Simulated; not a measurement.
# Single-point calculation of Sn31MoO32 (part 1 of 2)

The run: single-point calculation of Sn31MoO32 (defect cell, 64 atoms in the cell). Method and program: DFT PBE, scalar-relativistic, plane waves, PAW, spin-polarised.

The structure derives from an entry of the Crystallography Open Database.

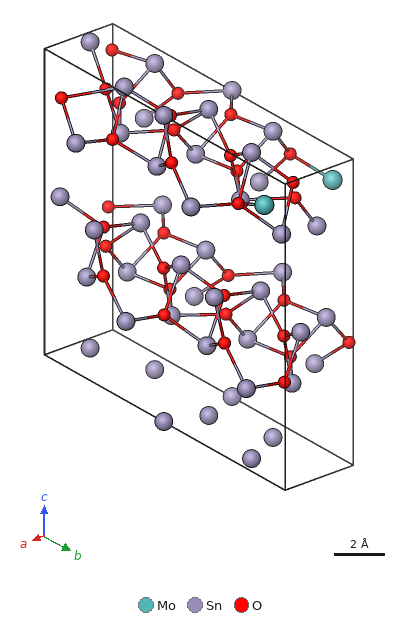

**Figure 1.** The structure (ball-and-stick view of the cell of the calculation, seen slightly off an axis).

Key numbers:

```tsv
quantity	value
outcome	converged
electrons treated	640
free energy	−209861.0285 eV
Fermi energy	8.701 eV
gap on the k-point mesh	0.20 eV
net moment of the cell	3.99 μB
integrated absolute moment	4.15 μB
largest force (length of the vector)	0.022 eV/Å
hardware	8 threads of Arm Neoverse N1, 98 GiB of memory available, shared host
wall time	3 min (CPU time 23 min)
peak memory	2.9 GiB
```

Notes:

The program warns: the state was not tested for a lower one. The k-point mesh is coarse for a cell of this size, so the results may not be converged.

The input:
```yaml
crystal:
  lattice:
    - [-10.0, 0.0, 0.0]
    - [0.0, -11.44, 0.0]
    - [0.0, 5.72, 11.12]
  atoms:
    - { symbol: Mo, position: [0.0069864135, -0.0844569967, -0.1049960009], spin: 1.69 }
    - { symbol: Sn, position: [0.0030084949, 0.4967076296, 0.0020288085] }
    - { symbol: Sn, position: [0.759862354, 0.792274708, -0.0081282883] }
    - { symbol: Sn, position: [0.7633324245, 0.2647453143, -0.027497279] }
    - { symbol: Sn, position: [0.5174064579, 0.5456760797, 0.0038211779] }
    - { symbol: Sn, position: [0.4993739731, 0.0475064231, 0.0020439429] }
    - { symbol: Sn, position: [0.2264833219, 0.2384981396, -0.0060340743] }
    - { symbol: Sn, position: [0.2571400533, 0.7387309761, -0.0037265496] }
    - { symbol: Sn, position: [0.0055114689, 0.2083956591, 0.5003689573] }
    - { symbol: Sn, position: [0.0052753827, 0.7073105554, 0.5015491057] }
    - { symbol: Sn, position: [0.7440881969, -0.0079894915, 0.4916401768] }
    - { symbol: Sn, position: [0.7452045166, 0.4951805501, 0.4919073928] }
    - { symbol: Sn, position: [0.5003937333, 0.7566527295, 0.5027861131] }
    - { symbol: Sn, position: [0.5004667652, 0.2580553916, 0.504137179] }
    - { symbol: Sn, position: [0.2477783692, 0.4572493495, 0.4828413211] }
    - { symbol: Sn, position: [0.2481411518, -0.0424756536, 0.4844452452] }
    - { symbol: Sn, position: [0.7461418139, 0.1035436955, 0.2788961375] }
    - { symbol: Sn, position: [0.7488290151, 0.603958128, 0.2764927754] }
    - { symbol: Sn, position: [0.4952881659, 0.8852993274, 0.2575408569] }
    - { symbol: Sn, position: [0.4966843983, 0.384295191, 0.2573658334] }
    - { symbol: Sn, position: [0.2515421563, 0.6321219217, 0.2696247953] }
    - { symbol: Sn, position: [0.2523054102, 0.1320505123, 0.267637876] }
    - { symbol: Sn, position: [-0.0099633606, 0.3356690931, 0.2568305719] }
    - { symbol: Sn, position: [-0.0078770775, 0.8369382484, 0.259208565] }
    - { symbol: Sn, position: [0.746020787, 0.3955275828, 0.7698844156] }
    - { symbol: Sn, position: [0.7296457288, 0.9086301186, 0.7740695921] }
    - { symbol: Sn, position: [0.492843067, 0.1709924956, 0.7580354152] }
    - { symbol: Sn, position: [0.5008990211, 0.6729123786, 0.7629198294] }
    - { symbol: Sn, position: [0.2568179057, 0.9215278291, 0.7679831901] }
    - { symbol: Sn, position: [0.2581939011, 0.4180089804, 0.7797361109] }
    - { symbol: Sn, position: [0.0028278505, 0.6093721337, 0.7526270601] }
    - { symbol: Sn, position: [-0.0070449424, 0.1284761607, 0.7471501463] }
    - { symbol: O, position: [0.5757097452, 0.3746436297, 0.4145184163] }
    - { symbol: O, position: [0.5739112128, 0.8734202729, 0.4134699269] }
    - { symbol: O, position: [0.422214835, 0.0908876431, 0.3476457567] }
    - { symbol: O, position: [0.4225644764, 0.5903493153, 0.3466775228] }
    - { symbol: O, position: [0.1815651356, 0.763126096, 0.4490870208] }
    - { symbol: O, position: [0.1810938925, 0.2634379816, 0.4477638926] }
    - { symbol: O, position: [0.8142255728, 0.4445015036, 0.3115545441] }
    - { symbol: O, position: [0.8152066565, -0.0554523161, 0.3131551403] }
    - { symbol: O, position: [0.8120952829, 0.2294213791, 0.7896626563] }
    - { symbol: O, position: [0.8498306593, 0.7631045882, 0.8193827562], spin: 0.2 }
    - { symbol: O, position: [0.591389337, 0.1391781828, 0.8969105917] }
    - { symbol: O, position: [0.5981343137, 0.6591956907, 0.9099324068] }
    - { symbol: O, position: [0.4172420783, 0.8757291562, 0.8527618087] }
    - { symbol: O, position: [0.4294522268, 0.3761000992, 0.8543527467] }
    - { symbol: O, position: [0.1904932298, 0.5447858002, 0.9598991967] }
    - { symbol: O, position: [0.1626086312, 0.0432450526, 0.9464342721], spin: 0.06 }
    - { symbol: O, position: [0.9183814993, 0.2217374828, 0.3488762402] }
    - { symbol: O, position: [0.9186338075, 0.7250930356, 0.3521708149] }
    - { symbol: O, position: [0.6813952559, 0.1547550028, 0.4593247798] }
    - { symbol: O, position: [0.6813950872, 0.6550974132, 0.4577277641] }
    - { symbol: O, position: [0.3157972192, 0.8273093359, 0.3037093032] }
    - { symbol: O, position: [0.3169276894, 0.3273002596, 0.3032910082] }
    - { symbol: O, position: [0.0782810928, 0.5021569667, 0.4063867068] }
    - { symbol: O, position: [0.0784263505, 0.0037457876, 0.4095488492] }
    - { symbol: O, position: [0.6895136973, 0.4352502567, 0.9490366024] }
    - { symbol: O, position: [0.6774514616, 0.9417302533, 0.9535030417] }
    - { symbol: O, position: [0.3201947629, 0.1186011394, 0.819082191] }
    - { symbol: O, position: [0.3311780894, 0.6099008855, 0.8156705078] }
    - { symbol: O, position: [0.083622392, 0.7611895025, 0.9182074066], spin: 0.2 }
    - { symbol: O, position: [0.0705467822, 0.2905020026, 0.9069644584] }
    - { symbol: O, position: [0.9227342291, 0.5059537323, 0.8448941171] }
    - { symbol: O, position: [0.8943777078, 0.0403623438, 0.8484549359], spin: 0.2 }
magnetization:
  spin_polarized: true
basis:
  ecutwfc: 420
  fft_grid_basis: typed
kpoints:
  mp_grid: { grid: [1, 1, 1] }
hamiltonian:
  xc: pbe
  pseudopotentials: { kind: paw }
scf:
  occupations: { method: gaussian, width: 0.05 }
output:
  forces: true
  stress: false
  eigenvalues: true
  bader: true
  write_density: true
  volumetric_format: npy
  populations: true
```

Command:
```bash
dft run input.yaml --threads 8 --pin off --max-ram 16384MiB --backend cpu --events-out ev --progress --plain --runs-dir out
```

Output:
```
Engine: dft, aarch64-unknown-linux-gnu
Pseudopotentials: kind: paw
Pseudopotential: Mo, paw, valence charge 14, recommended cutoff 420 eV (normal), Mo.paw
Pseudopotential: Sn, paw, valence charge 14, recommended cutoff 420 eV (normal), Sn.paw
Pseudopotential: O, paw, valence charge 6, recommended cutoff 420 eV (normal), O.paw
Functional definition: PBE
  parameter kappa = 0.804
  parameter beta = 0.06672455060314922
  exchange = pbe_x(kappa = kappa, mu = beta*pi^2/3)
  correlation = pbe_c(beta = beta)
Crystal: 64 atoms, lattice volume = 1272.128 Å³
Basis set: ecut = 420 eV, 24819 PW (Γ), exchange–correlation on 144×160×180 points (8 copies of the dense FFT grid, shifted against one another)
Bands: 386, of which v1, the nominal top of the filled ones, is band 320 counted from 1 (319 counted from 0)
Symmetry: 1 space group operations
Space group: P1 (ITA 1), of the structure as read, at distance tolerance 1.1e-4 Å
Magnetic group: BNS 1.1 (UNI 1), of the structure as read, at distance tolerance 1.1e-4 Å
k-points: 1
Non-local potential: Mo, projectors of the file, l = 0: 3, l = 1: 2, l = 2: 2, l = 3: 1
Non-local potential: Sn, projectors of the file, l = 0: 2, l = 1: 2, l = 2: 2, l = 3: 2
Non-local potential: O, projectors of the file, l = 0: 2, l = 1: 2, l = 2: 1
PAW form: soft (Blöchl's): semilocal exchange-correlation on the pseudo side does not see the compensation charge
PAW one-centre angular grid: Mo, 590 points (default); XC on 64 Gauss nodes
PAW one-centre angular grid: Sn, 590 points (default); XC on 64 Gauss nodes
PAW one-centre angular grid: O, 110 points (default); XC on 64 Gauss nodes
Initial density: superposition of atomic densities (chi_scale 0.1, normalization cell, long waves kept (reshape's long-wave potential 0.26 eV rms))
Starting moments: Σ|m| = 2.35 μB on 5 of 64 sites
Initial wavefunctions: pseudopotential atomic-orbital guess
Functional: x = pbe(κ = 0.804, μ = 0.2195149727645171), c = pbe(β = 0.06672455060314922)
SCF iter   1: F=—  HF=-209866.674865 eV  |F-HF|=—  |Δ(HF+E_count)|=         —  Δρ=2.73e-2 (↑2.73e-2 ↓2.40e-2)  dr2=5.15e1  dr2_m=2.82e-1  M=1.003 μB ∫|m|=1.379 μB  β_m=0.30  ethr=3.10e-3  ⟨swp⟩=6.0  Hψ=2868  notcnv=0
Mixer restart at iter 1: flushing history
preconditioner: auto → Kerker (q_TF=auto, 2.433 Å⁻¹)  [metal: Δε(μ)=0.000 eV  Ē_g=17.857 eV  σ=0.050 eV  W_gap=0.00  n_scr=306 (ndim 8)  ℏωp=26.2 eV  f_vac=0.015  D(μ)=22.58/eV (n_scr^D=132)]
spin=Collinear: Kerker preconditioning applied to the charge; magnetization (m = ρ↑ − ρ↓) channel mixes plain (no charge-response kernel on spin).
SCF iter   2: F=—  HF=-209861.785002 eV  |F-HF|=—  |Δ(HF+E_count)|=    4.89e0  Δρ=1.77e-2 (↑1.77e-2 ↓1.69e-2)  dr2=2.64e1  dr2_m=1.12e-1  M=1.595 μB ∫|m|=1.869 μB  β_m=0.60  ethr=3.10e-3  ⟨swp⟩=2.0  Hψ=899  notcnv=0  defer=119
preconditioner: auto → Resta (q_TF=auto, 2.433 Å⁻¹)  ε∞=3.2  [insulator: Δε(μ)=0.056 eV  Ē_g=17.749 eV  σ=0.050 eV  W_gap=0.57  n_scr=306 (ndim 8)  ℏωp=26.2 eV  f_vac=0.016  D(μ)=17.89/eV (n_scr^D=78)  ε∞_Penn≈3.2]
spin=Collinear: Resta preconditioning applied to the charge; magnetization (m = ρ↑ − ρ↓) channel mixes plain (no charge-response kernel on spin).
SCF iter   3: F=—  HF=-209860.570975 eV  |F-HF|=—  |Δ(HF+E_count)|=    1.21e0  Δρ=6.22e-3 (↑6.22e-3 ↓5.03e-3)  dr2=1.34e0  dr2_m=1.08e-1  M=2.378 μB ∫|m|=2.608 μB  β_m=0.68  ethr=3.10e-3  ⟨swp⟩=3.0  Hψ=1431  notcnv=0  defer=119
SCF iter   4: F=—  HF=-209860.964017 eV  |F-HF|=—  |Δ(HF+E_count)|=   3.93e-1  Δρ=5.06e-3 (↑5.06e-3 ↓4.41e-3)  dr2=7.17e-1  dr2_m=8.82e-2  M=3.037 μB ∫|m|=3.159 μB  β_m=0.66  ethr=2.10e-4  ⟨swp⟩=2.5  Hψ=1540  notcnv=0  defer=123
SCF iter   5: F=—  HF=-209860.964017 eV  |F-HF|=—  |Δ(HF+E_count)|=   2.61e-7  Δρ=4.75e-3 (↑4.75e-3 ↓3.31e-3)  dr2=3.70e-1  dr2_m=1.14e-1  M=3.619 μB ∫|m|=3.714 μB  β_m=0.83  ethr=1.12e-4  ⟨swp⟩=2.5  Hψ=1420  notcnv=0  defer=123
SCF iter   6: F=—  HF=-209861.030613 eV  |F-HF|=—  |Δ(HF+E_count)|=   6.66e-2  Δρ=1.46e-3 (↑1.46e-3 ↓1.38e-3)  dr2=8.33e-2  dr2_m=4.57e-3  M=3.970 μB ∫|m|=4.092 μB  β_m=0.85  ethr=5.78e-5  ⟨swp⟩=3.5  Hψ=1484  notcnv=0  defer=123
SCF iter   7: F=—  HF=-209861.031370 eV  |F-HF|=—  |Δ(HF+E_count)|=   7.57e-4  Δρ=1.26e-3 (↑1.26e-3 ↓9.45e-4)  dr2=3.98e-2  dr2_m=4.87e-3  M=3.996 μB ∫|m|=4.146 μB  β_m=0.70  ethr=1.30e-5  ⟨swp⟩=3.0  Hψ=1482  notcnv=0  defer=122
SCF iter   8: F=—  HF=-209861.027856 eV  |F-HF|=—  |Δ(HF+E_count)|=   3.51e-3  Δρ=4.30e-4 (↑4.30e-4 ↓2.81e-4)  dr2=2.85e-3  dr2_m=8.30e-4  M=3.996 μB ∫|m|=4.142 μB  β_m=0.71  ethr=6.22e-6  ⟨swp⟩=2.0  Hψ=1418  notcnv=0  defer=122
SCF iter   9: F=—  HF=-209861.028128 eV  |F-HF|=—  |Δ(HF+E_count)|=   2.71e-4  Δρ=1.04e-4 (↑9.78e-5 ↓1.04e-4)  dr2=6.27e-4  dr2_m=1.04e-5  M=3.994 μB ∫|m|=4.137 μB  β_m=0.72  ethr=4.45e-7  ⟨swp⟩=2.0  Hψ=1413  notcnv=0  defer=122
SCF iter  10: F=—  HF=-209861.028391 eV  |F-HF|=—  |Δ(HF+E_count)|=   2.64e-4  Δρ=4.88e-5 (↑4.76e-5 ↓4.88e-5)  dr2=1.49e-4  dr2_m=1.71e-6  M=3.995 μB ∫|m|=4.139 μB  β_m=0.70  ethr=9.79e-8  ⟨swp⟩=2.0  Hψ=1411  notcnv=0  defer=122
SCF iter  11: F=—  HF=-209861.028440 eV  |F-HF|=—  |Δ(HF+E_count)|=   4.84e-5  Δρ=2.76e-5 (↑2.76e-5 ↓2.51e-5)  dr2=3.57e-5  dr2_m=3.37e-7  M=3.995 μB ∫|m|=4.140 μB  β_m=0.66  ethr=2.33e-8  ⟨swp⟩=2.5  Hψ=1413  notcnv=0  defer=122
SCF iter  12: F=—  HF=-209861.028446 eV  |F-HF|=—  |Δ(HF+E_count)|=   5.71e-6  Δρ=8.32e-6 (↑8.32e-6 ↓7.93e-6)  dr2=4.31e-6  dr2_m=1.13e-7  M=3.995 μB ∫|m|=4.140 μB  β_m=0.72  ethr=5.58e-9  ⟨swp⟩=2.0  Hψ=1068  notcnv=0  defer=122
SCF iter  13: F=—  HF=-209861.028451 eV  |F-HF|=—  |Δ(HF+E_count)|=   5.23e-6  Δρ=5.57e-6 (↑5.57e-6 ↓4.37e-6)  dr2=1.35e-6  dr2_m=6.90e-8  M=3.995 μB ∫|m|=4.140 μB  β_m=0.71  ethr=6.74e-10  ⟨swp⟩=2.5  Hψ=1415  notcnv=0  defer=122
SCF iter  14: F=—  HF=-209861.028452 eV  |F-HF|=—  |Δ(HF+E_count)|=   8.28e-7  Δρ=2.33e-6 (↑2.33e-6 ↓2.31e-6)  dr2=3.07e-7  dr2_m=1.63e-9  M=3.995 μB ∫|m|=4.139 μB  β_m=0.66  ethr=2.11e-10  ⟨swp⟩=2.5  Hψ=1413  notcnv=0  defer=122
SCF iter  15: F=—  HF=-209861.028452 eV  |F-HF|=—  |Δ(HF+E_count)|=   1.73e-7  Δρ=1.53e-6 (↑1.53e-6 ↓1.40e-6)  dr2=1.18e-7  dr2_m=9.48e-10  M=3.995 μB ∫|m|=4.139 μB  β_m=0.59  ethr=4.80e-11  ⟨swp⟩=2.0  Hψ=1251  notcnv=0  defer=122
SCF iter  16: F=-209861.028452 eV  HF=-209861.028452 eV  |F-HF|=1.70e-8  |Δ(HF+E_count)|=   1.25e-8  Δρ=5.88e-7 (↑5.88e-7 ↓5.53e-7)  dr2=1.69e-8  dr2_m=3.52e-10  M=3.995 μB ∫|m|=4.139 μB  ethr=1.56e-11  ⟨swp⟩=11.0  Hψ=3566  notcnv=0
SCF 1 converged in 16 iterations: F = -209861.028452 eV  dr2 = 1.69e-8
  greatest PAW one-centre occupation: 0.999 electrons in one spin orbital (limit 2), on the Mo atom at site 0 (counted from 0), in its partial waves of l = 0
```

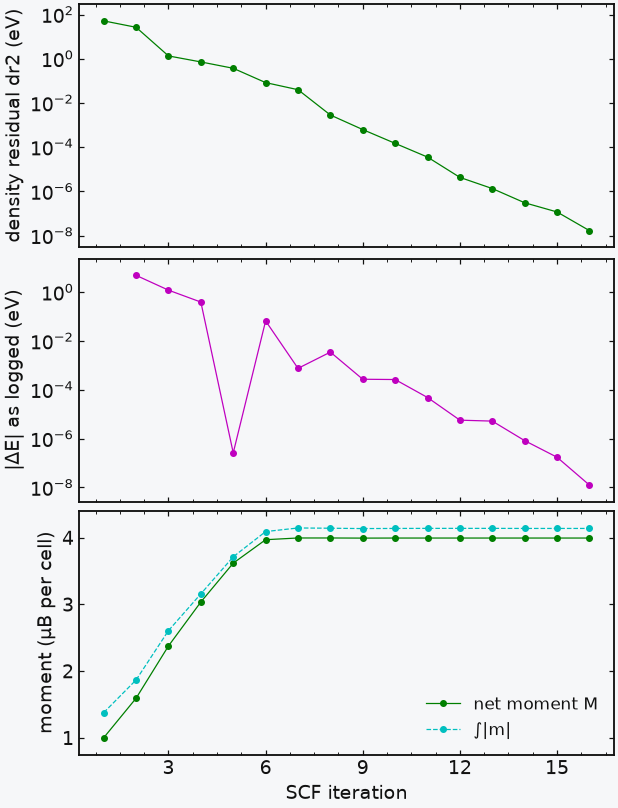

**Figure 2.** Convergence of the self-consistent field: density residual dr2, size of the energy change and magnetic moment against the SCF iteration. The residual falls at every step. The net moment goes from 1.0 to 4.0 μB per cell.

```
SCF converged after 16 iterations
Magnetization: 3.9950 μB (321.9975 up, 318.0025 down)
Absolute magnetization: 4.1492 μB (∫|ρ↑−ρ↓|, with the PAW one-centre terms)
Spin contamination: 0.0154 ħ² per cell (⟨S²⟩ above its minimum at these occupations)
Per-site moments (μB) at R_I (Å): [(1.6880209238569346, 0.8362832897123775), (0.0012345560852227663, 0.8613451816833914), (0.006309067577638021, 0.8804886651245979), (0.0019265856995696572, 0.8915387250363148), (0.0005765545811594808, 0.8489423591758171), (0.0010747255845440465, 0.8585484920169117), (0.005307881837927767, 0.8785455943254883), (0.003186995786179244, 0.8513190959896152), (-0.00011950712408268645, 0.8544920707589375), (0.0006955351744940718, 0.8582708816635753), (0.00011974109844165044, 0.872988973908384), (0.00045904842536373223, 0.8740753339229684), (0.002061958017169434, 0.8597950496269723), (0.0005669863574398623, 0.8631259059790247), (0.0007146999632379127, 0.875069198718022), (0.0028173818387669755, 0.8740856391197487), (0.00032346440005528727, 0.8729257231234507), (0.0007486704566394064, 0.8750041790091608), (0.0005282372781305078, 0.8598926724515464), (0.00039162672149671584, 0.8582331245086999), (0.0007457557540961052, 0.8753244034633312), (0.0007682503454038238, 0.8789897153226752), (0.0012838738984677605, 0.8583496549025221), (0.0003111545930775283, 0.8594231769524421), (0.000754667897439337, 0.8764457747018791), (0.001039944974323284, 0.8815904789600386), (0.000506907304784608, 0.8594766525197134), (0.00041364155638023346, 0.8524175747957963), (0.019299659378693556, 0.873114168730085), (0.000682843080979468, 0.8694541536062826), (0.006011640228932775, 0.8867584160646802), (0.0022331787673920737, 0.8579205446746745), (0.0020387763116378322, 0.8740753339229684), (0.0010322827663920002, 0.872988973908384), (0.0013581593922285748, 0.8789897153226752), (0.0011535756554209096, 0.8753244034633312), (0.0018781683185693247, 0.8582708816635753), (0.0012448417862404868, 0.8544920707589375), (0.0007129887664163088, 0.8583496549025221), (0.0009921670624232044, 0.8594231769524421), (0.0035931724665195243, 0.8579205446746745), (0.028253832733361812, 0.9025734111262977), (0.0005078372381578908, 0.8915387250363148), (0.008959810673932136, 0.8804886651245979), (0.012385317132121597, 0.873114168730085), (0.0014465296878399688, 0.8694541536062826), (0.0008483318734521611, 0.8613451816833914), (0.06144786824686927, 0.8362832897123775), (0.0002598361765160125, 0.8729257231234507), (0.0019818373863195954, 0.8750041790091608), (0.0006224843803562405, 0.8631259059790247), (0.003563957777483273, 0.8597950496269723), (0.003412080054921434, 0.8598926724515464), (0.002778278967045148, 0.8582331245086999), (0.0023432874642041208, 0.875069198718022), (0.0026377139168195698, 0.8740856391197487), (0.0034634568405584724, 0.8489423591758171), (0.012592508329416397, 0.8585484920169117), (0.02238690984178937, 0.8594766525197134), (0.0026669822072145724, 0.8524175747957963), (0.04471366413513177, 0.8512194558325014), (0.006796067873340967, 0.8809851858542355), (0.007057665868788584, 0.8764457747018791), (0.04957546044405181, 0.8658866550771951)]
Free energy (F): -209861.028452 eV
Harris-Foulkes:  -209861.028452 eV  (|F-HF|=1.70e-8)
Internal energy: -209861.027900 eV  (E = F + TS)
E sigma→0 (E₀):  -209861.028176 eV
Entropy (-TS):   -0.000552 eV (-0.009 meV/atom)
Fermi energy:    8.701291 eV
--- Per-component energies (eV) ---
  E_band       = -4093.619145
  E_kinetic    = 11800.214585
  E_local      = -49543.877771  (includes V_loc(G=0)·N_el)
  E_nonlocal   = 688.530341
  E_hartree    = 25720.498779
  E_xc         = -14394.686093
  E_vxc        = -6201.655368  (∫ρ·V_xc dr)
  E_paw        = -136474.491172  (= ΣΔE_a)
  E_vpaw       = -12277.908388  (= ΣTr[D̂ρ^β])
  E_aug_tail   = 0.077243  (compensation charges beyond the density's cutoff)
  E_ewald      = -47657.293813
  E_smearing   = -0.000552  (= −TS)
  E_closure    = 0.000000  (closes the sum)
  Σ components = -209861.028452   (vs F -209861.028452, Δ=0.00e0)
```
